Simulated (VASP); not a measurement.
# Zr₂Ir: density of states

Zr₂Ir (space group I4/mcm, No. 140); a = 6.460 Å and c = 5.667 Å. Computed with PBEsol in VASP (8 × 8 × 8 k-points). The cell was relaxed with PBEsol. Zero is the Fermi level.

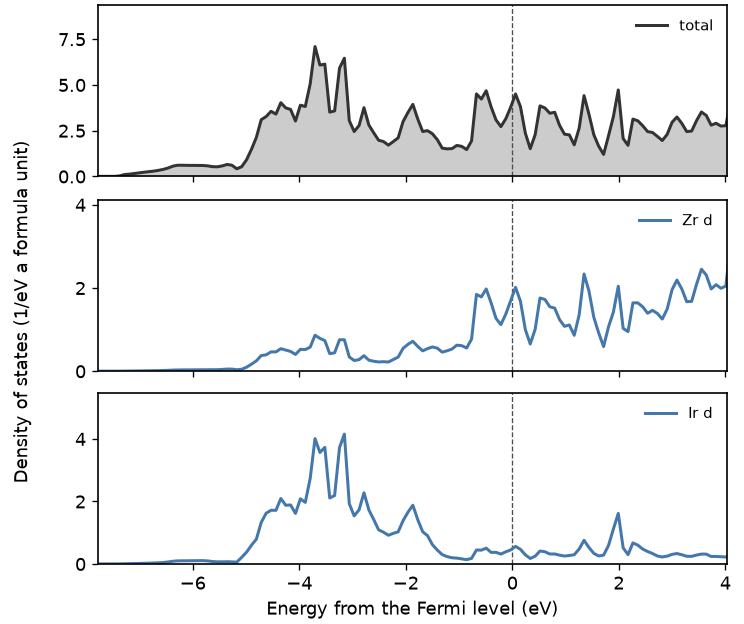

At the Fermi level there are 4.0 states per eV and formula unit. The filled states reach without a break from zero down to about −7.3 eV and hold 17 electrons a formula unit; taken together they are mainly Ir d (about 40 %). The uppermost eV alone is mainly Zr d (about 40 %). The run's other 16 electrons a formula unit lie deeper. Shares are parts of the total, and like the curves by orbital they count only what lies inside spheres round the atoms. No spin–orbit coupling is included, which for Ir changes the states noticeably.

Cost of the run (VASP, SCF and DOS, PBEsol, Zr2Ir, 6 atoms, k-mesh 8×8×8, cutoff 400 eV): 90 s of wall time on 4 MPI ranks of AMD EPYC 7R43 (Zen 3), shared host.
